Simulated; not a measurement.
# Geometry relaxation, with input and output: TaO₃ (part 1 of 2)

The run: geometry relaxation of TaO₃ (Pm-3m, 4 atoms in the cell). Method and program: DFT r2SCAN, scalar-relativistic, plane waves, PAW, spin-polarised.

The structure derives from a Materials Project entry. It belongs to a series of runs on one base structure; here: relaxed kmesh: [10, 10, 10] Gamma-centred. Figures and captions count atoms from 1; the log counts them from 0 in places.

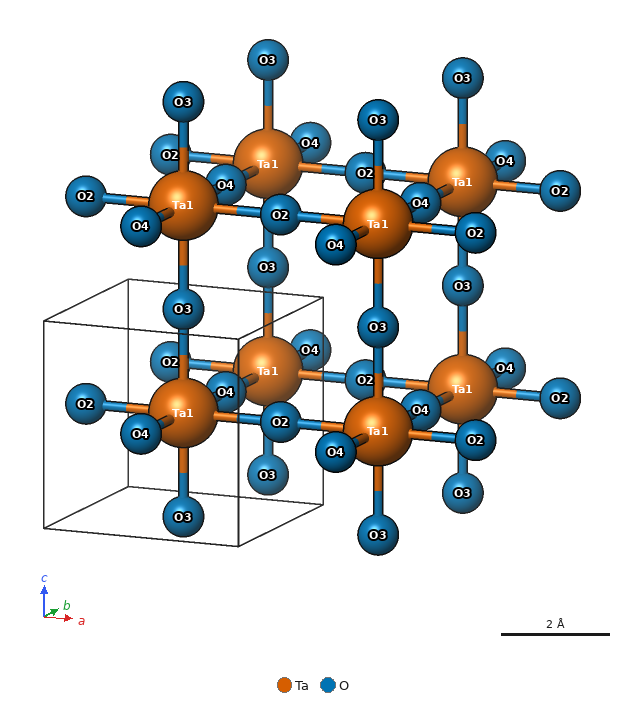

Figure 1. The starting structure (ball-and-stick view of the cell of the calculation, repeated 2 × 2 × 2, seen slightly off an axis; atoms are numbered from 1 in the order of the input). An atom can appear more than once, as a periodic image. Near neighbours in the periodic cell (some may lie outside the picture): Ta has 6 O at 1.98 Å; O has 2 Ta at 1.98 Å.

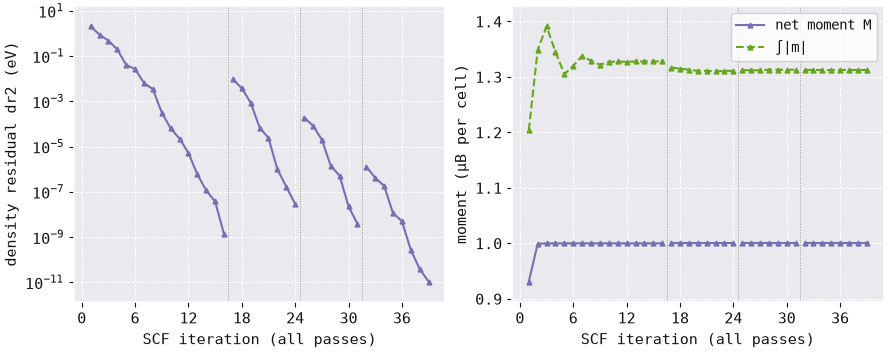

Figure 2. Convergence of the self-consistent field: density residual dr2 and magnetic moment against the SCF iteration. The dotted lines part the SCF passes of the relaxation: geometry steps, rejected trials and re-solves on a re-selected basis. The passes take 16, 8, 7 and 8 iterations. The net moment stays at 1.0 μB per cell.

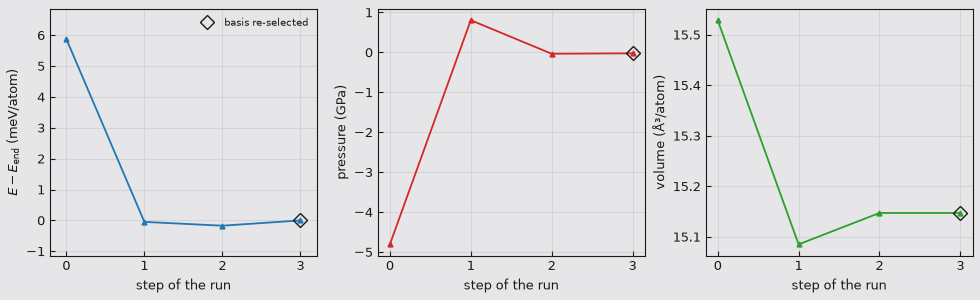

Figure 3. Progress of the relaxation, step by step (the first geometry is step 0 here and step 1 in the log).

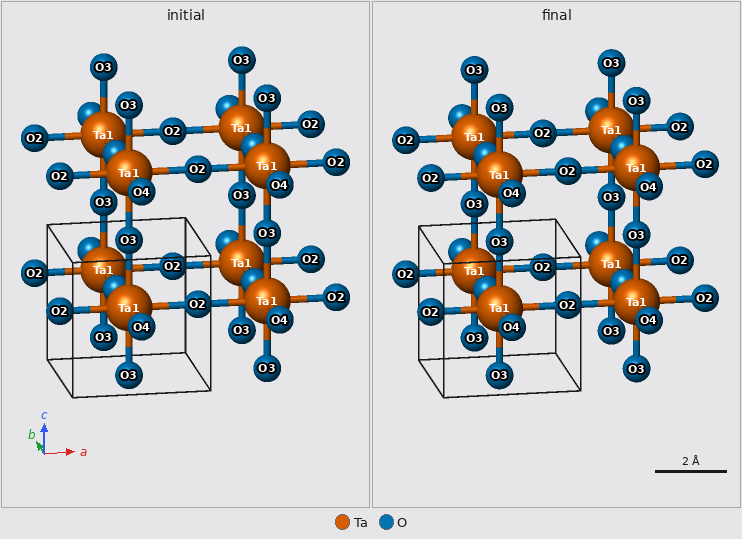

Figure 4. Before (left) and after (right) the relaxation, at one scale (ball-and-stick view of the cell of the calculation, repeated 2 × 2 × 2, seen slightly off an axis). The atoms keep their places relative to the cell (all moves are under 0.005 Å). The drawn cell changes as follows: a = b = c 3.960 → 3.928 Å (−0.8 %); the volume changes by −2.5 %. Distances before and after: Ta1–O2 1.980 → 1.964 Å. The space group stays Pm-3m (No. 221). The energy falls by 6.1 meV per atom in 2 geometry steps. All forces vanish by symmetry, so only the cell relaxes. The pressure goes from −4.81 to −0.02 GPa. A last SCF at the same geometry on a re-selected plane-wave basis shifts the energy by +0.2 meV per atom. (Atoms are counted from 1 in the order of the input.)

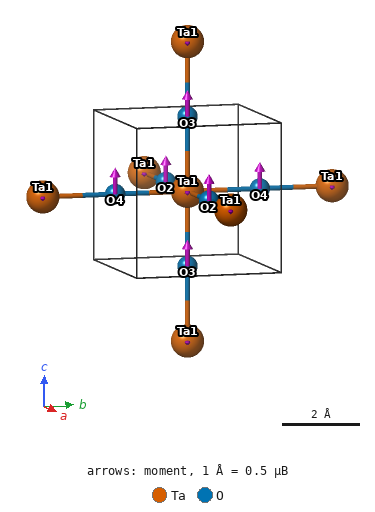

Figure 5. Magnetic moments of the sites as pink arrows (ball-and-stick view of the cell of the calculation, seen slightly off an axis; bonded neighbours outside the cell are drawn too; atoms are numbered from 1 in the order of the input); small moments hardly show. The run is collinear, so the axis drawn is arbitrary. Site moments: all 3 O atoms (0.35 μB); Ta1 (−0.06 μB). They are counted near the atoms and needn't add up to the moment of the cell.

The input and output of the run follow.

**Input file**
```yaml
crystal:
  lattice:
    - [3.96034437, 0.0, 0.0]
    - [0.0, 3.96034437, 0.0]
    - [0.0, 0.0, 3.96034437]
  atoms:
    - { symbol: Ta, position: [0.5, 0.5, 0.5] }
    - { symbol: O, position: [0.0, 0.5, 0.5], spin: 0.39 }
    - { symbol: O, position: [0.5, 0.5, 0.0], spin: 0.39 }
    - { symbol: O, position: [0.5, 0.0, 0.5], spin: 0.39 }
basis:
  ecutwfc: 500
kpoints:
  mp_grid: { grid: [10, 10, 10] }
hamiltonian:
  xc: r2scan
scf:
  occupations: { method: gaussian, width: 0.1 }
output:
  forces: true
  stress: true
  eigenvalues: true
  populations: true
magnetization:
  spin_polarized: true
relax:
  adjacent_minimum: "off"
  f_tol: 0.01
  max_steps: 60
  cell: { stress_tol: 0.05 }
```

Run as:
```bash
dft run input.yaml --threads 1 --pin off --max-ram 2560MiB --backend cpu --events-out ev --progress --plain --runs-dir out
```

**Log**
```
Engine: dft, aarch64-unknown-linux-gnu
Pseudopotentials: kind: paw
Pseudopotential: Ta, paw, valence charge 13, recommended cutoff 500 eV (meta_gga), Ta.paw
Pseudopotential: O, paw, valence charge 6, recommended cutoff 500 eV (meta_gga), O.paw
Functional definition: r2SCAN
  parameter k0 = 0.174
  parameter k1 = 0.065
  parameter a1 = 4.9479
  exchange = r2scan_x(k0 = k0, k1 = k1, a1 = a1)
  correlation = r2scan_c
Crystal: 4 atoms, lattice volume = 62.115 Å³
Basis set: ecut = 500 eV, 1575 PW (Γ), exchange–correlation on 120×120×120 points (64 copies of the dense FFT grid, shifted against one another)
Bands: 21, of which v1, the nominal top of the filled ones, is band 16 counted from 1 (15 counted from 0)
Symmetry: 48 space group operations
Space group: Pm-3m (ITA 221), of the structure as read, at distance tolerance 4.0e-5 Å
Magnetic group: BNS 221.92 (UNI 1594), of the structure as read, at distance tolerance 4.0e-5 Å
k-points: 56 of 1000
Non-local potential: Ta, projectors of the file, l = 0: 3, l = 1: 2, l = 2: 2, l = 3: 1
Non-local potential: O, projectors of the file, l = 0: 2, l = 1: 2, l = 2: 1
PAW form: soft (Blöchl's): semilocal exchange-correlation on the pseudo side does not see the compensation charge
PAW frozen core: Ta, regenerated for the run's functional (the file was generated under x = pbe(κ = 0.804, μ = 0.2195149727645171), c = pbe(β = 0.06672455060314922))
PAW frozen core: O, regenerated for the run's functional (the file was generated under x = pbe(κ = 0.804, μ = 0.2195149727645171), c = pbe(β = 0.06672455060314922))
PAW one-centre angular grid: Ta, 590 points (default); XC on 160 Gauss nodes
PAW one-centre angular grid: O, 302 points (default); XC on 160 Gauss nodes
Initial density: superposition of atomic densities (chi_scale 0.1, normalization cell, long waves kept (reshape's long-wave potential 0.00 eV rms))
Starting moments: Σ|m| = 1.17 μB on 3 of 4 sites
Initial wavefunctions: pseudopotential atomic-orbital guess
Functional: x = r2scan, c = r2scan; τ floored in thin density (d = 2e-4 eV/Å³)
SCF iter   1: F=—  HF=-11646.178100 eV  |F-HF|=—  |Δ(HF+E_count)|=         —  Δρ=3.84e-2 (↑2.36e-2 ↓3.84e-2)  dr2=2.05e0  dr2_τ=4.76e-2  dr2_m=6.34e-2  M=0.931 μB ∫|m|=1.204 μB  β_m=1.00  ethr=3.10e-3  ⟨swp⟩=5.5  Hψ=11329  notcnv=0
Mixer restart at iter 1: flushing history
preconditioner: auto → Kerker (q_TF=auto, 2.430 Å⁻¹)  [metal: Δε(μ)=0.003 eV  Ē_g=12.330 eV  σ=0.100 eV  W_gap=0.01  n_scr=18 (ndim 8)  ℏωp=22.6 eV  f_vac=0.134  D(μ)=2.41/eV (n_scr^D=18)]
spin=Collinear: Kerker preconditioning applied to the charge; magnetization (m = ρ↑ − ρ↓) channel mixes plain (no charge-response kernel on spin).
SCF iter   2: F=—  HF=-11647.797944 eV  |F-HF|=—  |Δ(HF+E_count)|=    1.62e0  Δρ=2.20e-2 (↑2.05e-2 ↓2.20e-2)  dr2=8.91e-1  dr2_τ=6.61e-3  dr2_m=1.02e-2  M=0.999 μB ∫|m|=1.349 μB  β_m=1.00  ethr=3.10e-3  ⟨swp⟩=2.0  Hψ=3682  notcnv=0  defer=125  κ⁻¹=1.0e0(r=1)
SCF iter   3: F=—  HF=-11650.069058 eV  |F-HF|=—  |Δ(HF+E_count)|=    2.27e0  Δρ=1.47e-2 (↑1.45e-2 ↓1.47e-2)  dr2=4.87e-1  dr2_τ=2.63e-3  dr2_m=2.59e-4  M=1.000 μB ∫|m|=1.391 μB  β_m=0.96  ethr=2.87e-3  ⟨swp⟩=1.5  Hψ=2437  notcnv=0  defer=123  κ⁻¹=6.4e-2(r=2)
SCF iter   4: F=—  HF=-11651.585036 eV  |F-HF|=—  |Δ(HF+E_count)|=    1.52e0  Δρ=8.82e-3 (↑8.82e-3 ↓8.57e-3)  dr2=1.97e-1  dr2_τ=8.96e-4  dr2_m=3.07e-4  M=1.000 μB ∫|m|=1.345 μB  β_m=1.00  ethr=1.57e-3  ⟨swp⟩=2.4  Hψ=4281  notcnv=0  defer=124  κ⁻¹=2.8e-2(r=3)
SCF iter   5: F=—  HF=-11651.809354 eV  |F-HF|=—  |Δ(HF+E_count)|=         —  Δρ=5.46e-3 (↑5.46e-3 ↓5.21e-3)  dr2=4.10e-2  dr2_τ=8.24e-4  dr2_m=7.84e-4  M=1.000 μB ∫|m|=1.305 μB  β_m=1.00  ethr=6.34e-4  ⟨swp⟩=2.0  Hψ=4087  notcnv=0  defer=125
Mixer restart at iter 5: flushing history
SCF iter   6: F=—  HF=-11651.817175 eV  |F-HF|=—  |Δ(HF+E_count)|=   7.82e-3  Δρ=3.96e-3 (↑3.89e-3 ↓3.96e-3)  dr2=2.68e-2  dr2_τ=4.72e-4  dr2_m=6.88e-5  M=1.000 μB ∫|m|=1.320 μB  β_m=1.00  ethr=1.32e-4  ⟨swp⟩=1.0  Hψ=2472  notcnv=0  defer=125  κ⁻¹=1.0e0(r=1)
SCF iter   7: F=—  HF=-11651.830143 eV  |F-HF|=—  |Δ(HF+E_count)|=   1.30e-2  Δρ=1.09e-3 (↑1.09e-3 ↓1.08e-3)  dr2=6.51e-3  dr2_τ=3.00e-5  dr2_m=1.07e-4  M=1.000 μB ∫|m|=1.338 μB  β_m=1.00  ethr=8.63e-5  ⟨swp⟩=1.8  Hψ=2810  notcnv=0  defer=125  κ⁻¹=1.2e-2(r=2)
SCF iter   8: F=—  HF=-11651.832235 eV  |F-HF|=—  |Δ(HF+E_count)|=   2.09e-3  Δρ=8.25e-4 (↑7.36e-4 ↓8.25e-4)  dr2=3.44e-3  dr2_τ=1.16e-5  dr2_m=8.36e-6  M=1.000 μB ∫|m|=1.329 μB  β_m=1.00  ethr=2.10e-5  ⟨swp⟩=1.1  Hψ=2446  notcnv=0  defer=125  κ⁻¹=3.3e-3(r=3)
SCF iter   9: F=—  HF=-11651.833474 eV  |F-HF|=—  |Δ(HF+E_count)|=   1.24e-3  Δρ=4.71e-4 (↑3.63e-4 ↓4.71e-4)  dr2=3.19e-4  dr2_τ=1.12e-5  dr2_m=5.04e-5  M=1.000 μB ∫|m|=1.322 μB  β_m=1.00  ethr=1.11e-5  ⟨swp⟩=2.0  Hψ=3501  notcnv=0  defer=125  κ⁻¹=1.3e-3(r=4)
SCF iter  10: F=—  HF=-11651.833912 eV  |F-HF|=—  |Δ(HF+E_count)|=   4.38e-4  Δρ=2.67e-4 (↑2.23e-4 ↓2.67e-4)  dr2=6.39e-5  dr2_τ=3.77e-6  dr2_m=4.92e-6  M=1.000 μB ∫|m|=1.327 μB  β_m=1.00  ethr=1.03e-6  ⟨swp⟩=2.1  Hψ=3569  notcnv=0  defer=125  κ⁻¹=1.3e-3(r=5)
SCF iter  11: F=—  HF=-11651.834038 eV  |F-HF|=—  |Δ(HF+E_count)|=   1.25e-4  Δρ=1.47e-4 (↑1.45e-4 ↓1.47e-4)  dr2=2.25e-5  dr2_τ=1.30e-6  dr2_m=5.31e-7  M=1.000 μB ∫|m|=1.328 μB  β_m=1.00  ethr=2.06e-7  ⟨swp⟩=2.1  Hψ=3205  notcnv=0  defer=125  κ⁻¹=2.3e-4(r=6)
SCF iter  12: F=—  HF=-11651.834100 eV  |F-HF|=—  |Δ(HF+E_count)|=   6.26e-5  Δρ=6.27e-5 (↑6.27e-5 ↓6.07e-5)  dr2=5.23e-6  dr2_τ=2.15e-7  dr2_m=2.61e-8  M=1.000 μB ∫|m|=1.327 μB  β_m=1.00  ethr=7.26e-8  ⟨swp⟩=3.0  Hψ=4593  notcnv=0  defer=125  κ⁻¹=7.5e-5(r=7)
SCF iter  13: F=—  HF=-11651.834119 eV  |F-HF|=—  |Δ(HF+E_count)|=   1.82e-5  Δρ=2.45e-5 (↑2.45e-5 ↓2.06e-5)  dr2=5.94e-7  dr2_τ=1.45e-8  dr2_m=9.59e-9  M=1.000 μB ∫|m|=1.328 μB  β_m=1.00  ethr=1.69e-8  ⟨swp⟩=2.8  Hψ=4345  notcnv=0  defer=125  κ⁻¹=1.9e-5(r=8)
SCF iter  14: F=—  HF=-11651.834120 eV  |F-HF|=—  |Δ(HF+E_count)|=   1.30e-6  Δρ=9.98e-6 (↑9.86e-6 ↓9.98e-6)  dr2=1.15e-7  dr2_τ=4.55e-9  dr2_m=4.82e-10  M=1.000 μB ∫|m|=1.328 μB  β_m=1.00  ethr=1.91e-9  ⟨swp⟩=2.1  Hψ=3504  notcnv=0  defer=125  κ⁻¹=1.0e-6(r=8)
SCF iter  15: F=—  HF=-11651.834121 eV  |F-HF|=—  |Δ(HF+E_count)|=   6.02e-7  Δρ=5.13e-6 (↑5.13e-6 ↓4.90e-6)  dr2=3.75e-8  dr2_τ=1.01e-9  dr2_m=7.97e-10  M=1.000 μB ∫|m|=1.328 μB  β_m=1.00  ethr=3.72e-10  ⟨swp⟩=2.4  Hψ=3869  notcnv=0  defer=125  κ⁻¹=2.4e-6(r=8)
SCF iter  16: F=-11651.834121 eV  HF=-11651.834121 eV  |F-HF|=1.34e-8  |Δ(HF+E_count)|=   2.75e-7  Δρ=1.15e-6 (↑1.07e-6 ↓1.15e-6)  dr2=1.36e-9  dr2_τ=5.57e-11  dr2_m=1.77e-10  M=1.000 μB ∫|m|=1.328 μB  ethr=1.21e-10  ⟨swp⟩=8.2  Hψ=10156  notcnv=0
SCF 1 converged in 16 iterations: F = -11651.834121 eV  dr2 = 1.36e-9
  greatest PAW one-centre occupation: 0.998 electrons in one spin orbital (limit 2), on the Ta atom at site 0 (counted from 0), in its partial waves of l = 0
relax step   1: F+E_penalty+E_count = -11651.83412082 eV  Δ(F+E_penalty+E_count) = +0.000e0 eV  max|allowed force component| = 3.116e-29 eV/Å  Δτ_max = 0.0000 Å  P = -4.807 GPa  Ω = 62.115 Å³  (16 SCF iters, dr2 threshold 1.00e-7 eV, accepted)
Crystal: 4 atoms, lattice volume = 60.341 Å³
Basis set: ecut = 500 eV, 1551 PW (Γ), exchange–correlation on 120×120×120 points (64 copies of the dense FFT grid, shifted against one another)
Initial density: handed on by an earlier stage of this run
Starting moments: Σ|m| = 1.17 μB on 3 of 4 sites; this step starts from the density that it was given
Initial wavefunctions: those handed on with the density
iter 1 solved again at ethr=3.50e-5 eV; its pass at ethr=3.10e-3 eV (dr2=1.09e-2 eV) is discarded
```

The r2SCAN cell relaxation behind this (4 atoms in its input) took 95 s on one thread of Arm Neoverse V1, with a peak memory of 0.56 GiB. The host was shared with other jobs. The program was a development build.
